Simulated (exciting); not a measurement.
# Core excitons at the Cl L₂,₃ edge of CdCl2

Aim: the Cl L₂,₃ absorption edge of CdCl2 with the electron–hole interaction treated explicitly, and what each term of the kernel does.

Calculated with exciting sodium; X-ray absorption, core-level Bethe-Salpeter equation, exchange and statically screened direct term, Tamm-Dancoff, all-electron LAPW+lo LDA.

The database entry behind the starting cell has ideal inner coordinates that were not refined, so it need not match the best structure at ambient conditions.

## (1) The structure

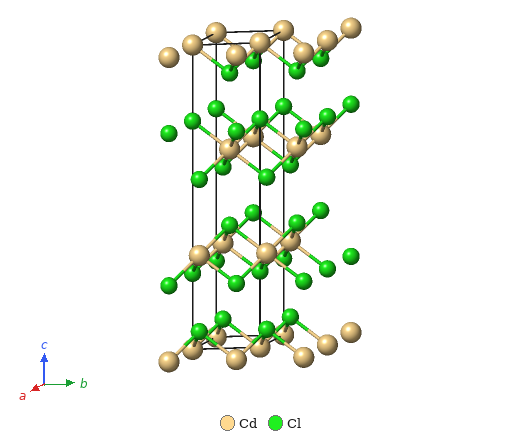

The cell as given, slightly off an axis (cadmium orange, chlorine green). 2×2×1 cells are drawn. This picture shows the conventional cell, with its axes. Bonds to atoms that aren't drawn are left out. Some periodic images of atoms are drawn too.

Coordinates:

```xyz
3
Lattice="1.9250 1.1114 5.8200 -1.9250 1.1114 5.8200 0.0000 -2.2228 5.8200" Properties=species:S:1:pos:R:3 pbc="T T T"
Cd    0.0000    0.0000    0.0000
Cl    0.0000    0.0000   13.0950
Cl    0.0000    0.0000    4.3650
```

Differences between curves are given as r.m.s. difference over r.m.s. height.

## (2) The self-consistent potential

The species files are the program's own, with muffin-tin radii set in the input.

input.xml reads:

```
<input>
  <title>CdCl2</title>
  <structure speciespath="." autormt="false" epslat="1.0e-5">
    <crystal>
      <basevect>3.6377227892 2.1002402316 10.9982060433</basevect>
      <basevect>-3.6377227892 2.1002402316 10.9982060433</basevect>
      <basevect>0.0000000000 -4.2004804632 10.9982060433</basevect>
    </crystal>
    <species speciesfile="Cd.xml" rmt="2.300">
      <atom coord="0.0000000000 0.0000000000 0.0000000000"/>
    </species>
    <species speciesfile="Cl.xml" rmt="2.300">
      <atom coord="0.7500000000 0.7500000000 0.7500000000"/>
      <atom coord="0.2500000000 0.2500000000 0.2500000000"/>
    </species>
  </structure>
  <groundstate do="fromscratch" xctype="LDA_PW" ngridk="4 4 4" rgkmax="7" gmaxvr="14" nempty="8" swidth="0.001" maxscl="100" epsengy="1e-5"/>
</input>
```

Run with:

```console
OMP_NUM_THREADS=1 mpirun -n 2 exciting
```

What it wrote:

```text
EXCITING SODIUM started
********************************************************************************
* Ground-state run starting from atomic densities                              *
********************************************************************************
+ Starting initialization                                                      +
 Lattice vectors (cartesian) :
      3.6377227892      2.1002402316     10.9982060433
     -3.6377227892      2.1002402316     10.9982060433
      0.0000000000     -4.2004804632     10.9982060433
 Reciprocal lattice vectors (cartesian) :
      0.8636151889      0.4986084618      0.1904306115
     -0.8636151889      0.4986084618      0.1904306115
     -0.0000000000     -0.9972169235      0.1904306115
 Unit cell volume                           :     504.1638197541
 Brillouin zone volume                      :       0.4920032016
 Species :    1 (Cd)
     parameters loaded from                 :    Cd.xml
     name                                   :    cadmium
     nuclear charge                         :     -48.00000000
     electronic charge                      :      48.00000000
     atomic mass                            :  204912.71750000
     muffin-tin radius                      :       2.30000000
     # of radial points in muffin-tin       :     400
     atomic positions (lattice) :
       1 :   0.00000000  0.00000000  0.00000000
 Species :    2 (Cl)
     parameters loaded from                 :    Cl.xml
     name                                   :    chlorine
     nuclear charge                         :     -17.00000000
     electronic charge                      :      17.00000000
     atomic mass                            :   64626.31859000
     muffin-tin radius                      :       2.30000000
     # of radial points in muffin-tin       :     300
     atomic positions (lattice) :
       1 :   0.75000000  0.75000000  0.75000000
       2 :   0.25000000  0.25000000  0.25000000
 Total number of atoms per unit cell        :       3
 Spin treatment                             :    spin-unpolarised
 Number of Bravais lattice symmetries       :      12
 Number of crystal symmetries               :      12
 k-point grid                               :       4    4    4
 Total number of k-points                   :      13
 k-point set is reduced with crystal symmetries
 R^MT_min * |G+k|_max (rgkmax)              :       7.00000000
 Species with R^MT_min                      :       1 (Cd)
 Maximum |G+k| for APW functions            :       3.04347826
 Maximum |G| for potential and density      :      14.00000000
 G-vector grid sizes                        :      54    54    54
 Total number of G-vectors                  :   23317
 Maximum angular momentum used for
     APW functions                          :       8
     computing H and O matrix elements      :       8
     potential and density                  :       8
     inner part of muffin-tin               :       2
 Total nuclear charge                       :     -82.00000000
 Total electronic charge                    :      82.00000000
 Total core charge                          :      50.00000000
 Total valence charge                       :      32.00000000
 Number of empty states                     :       8
 Total number of valence states             :      25
 Maximum Hamiltonian size                   :     271
 Maximum number of plane-waves              :     251
 Total number of local-orbitals             :      20
 Exchange-correlation type                  :       3
     Perdew-Wang, Phys. Rev. B 45, 13244 (1992)
 Smearing scheme                            :    Gaussian
 Smearing width                             :       0.00100000
 Using multisecant Broyden potential mixing
+ Ending initialization                                                        +
********************************************************************************
* Groundstate module started                                                   *
********************************************************************************
 Output level for this task is set to normal
+ Self-consistent loop started                                                 +
 Density and potential initialised from atomic data
+ SCF iteration number :    1                                                  +
 Total energy                               :     -6504.74186295
 _______________________________________________________________
 Fermi energy                               :         0.05818727
 Kinetic energy                             :      6790.67066712
 Coulomb energy                             :    -13092.03706507
 Exchange energy                            :      -196.12108090
 Correlation energy                         :        -7.25438409
 DOS at Fermi energy (states/Ha/cell)       :         0.00000000
 Electron charges :
     core                                   :        50.00000000
     core leakage                           :         0.00125204
     valence                                :        32.00000000
     interstitial                           :         4.22317019
     charge in muffin-tin spheres :
                  atom     1    Cd          :        45.69757571
                  atom     2    Cl          :        16.03962705
                  atom     3    Cl          :        16.03962705
     total charge in muffin-tins            :        77.77682981
     total charge                           :        82.00000000
 Estimated fundamental gap                  :         0.13512863
        valence-band maximum at   13      0.5000  0.5000  0.5000
     conduction-band minimum at    1      0.0000  0.0000  0.0000
[... further iterations ...]
| Convergence targets achieved. Performing final SCF iteration                 +
 Total energy                               :     -6511.50380279
 _______________________________________________________________
 Fermi energy                               :         0.05280670
 Kinetic energy                             :      6784.47044959
 Coulomb energy                             :    -13092.61851143
 Exchange energy                            :      -196.10362196
 Correlation energy                         :        -7.25211899
 DOS at Fermi energy (states/Ha/cell)       :         0.00000000
 Electron charges :
     core                                   :        50.00000000
     core leakage                           :         0.00122786
     valence                                :        32.00000000
     interstitial                           :         4.38578782
     charge in muffin-tin spheres :
                  atom     1    Cd          :        45.87304930
                  atom     2    Cl          :        15.87058144
                  atom     3    Cl          :        15.87058144
     total charge in muffin-tins            :        77.61421218
     total charge                           :        82.00000000
 Estimated fundamental gap                  :         0.11378510
        valence-band maximum at    7      0.5000  0.5000  0.0000
     conduction-band minimum at    1      0.0000  0.0000  0.0000
+ Self-consistent loop stopped                                                 +
 STATE.OUT is written
********************************************************************************
* Groundstate module stopped                                                   *
********************************************************************************
 Total time spent (seconds)                 :        24.00
- CAUTION! Warnings have been written in file WARNING.OUT !                    -
| EXCITING SODIUM stopped                                                      =
```

It took 26 s on 2 MPI ranks of Arm Neoverse V1, shared host.

The warnings file holds hints only, no warning.

The mesh shows a gap of 3.10 eV. Core levels (Dirac, from the valence top):

```
atom  level  energy (eV)
  Cl  1s1/2      -2733.3
  Cl  2s1/2       -243.4
  Cl  2p1/2       -184.4
  Cl  2p3/2       -182.7
```

## (3) A richer basis for the empty states

Each species file gets more local orbitals, built from u and its energy derivative at 0.15 Ha and u at 0.9 Ha.

input.xml is that of step 2.

SPECIES.xml, added lines reads:

```
<lo l="L">  <!-- L = 0, 1, 2 -->
  <wf matchingOrder="0" trialEnergy="0.1500" searchE="false"/>
  <wf matchingOrder="1" trialEnergy="0.1500" searchE="false"/>
  <wf matchingOrder="0" trialEnergy="0.9000" searchE="false"/>
</lo>
```

Run with:

```console
OMP_NUM_THREADS=1 mpirun -n 2 exciting
```

What it wrote:

```text
EXCITING SODIUM started
********************************************************************************
* Ground-state run starting from atomic densities                              *
********************************************************************************
+ Starting initialization                                                      +
[... lattice and species ...]
 Spin treatment                             :    spin-unpolarised
 Number of Bravais lattice symmetries       :      12
[...]
+ Self-consistent loop stopped                                                 +
 STATE.OUT is written
********************************************************************************
* Groundstate module stopped                                                   *
********************************************************************************
 Total time spent (seconds)                 :        22.90
- CAUTION! Warnings have been written in file WARNING.OUT !                    -
| EXCITING SODIUM stopped                                                      =
[key lines of the parts left out:]
Total energy                               :     -6511.50511748
Fermi energy                               :         0.05333557
```

It took 24 s on 2 MPI ranks.

Against the first ground state the total energy moves by -12 meV an atom and the gap by -0.03 eV.

[end of part 1 of 3]

[Banner, clock and machine lines of the logs are left out without a mark of their own.]

[Logs are printed without paths, hosts, clocks, repeated set-up lines and the standing remarks that a program may print on its own settings, such as how far it seeks lower states.]

[Hosts, paths, dates, database ids (printed as entryN), source tags and the programs' standing remarks are cut or masked in the printed files.]
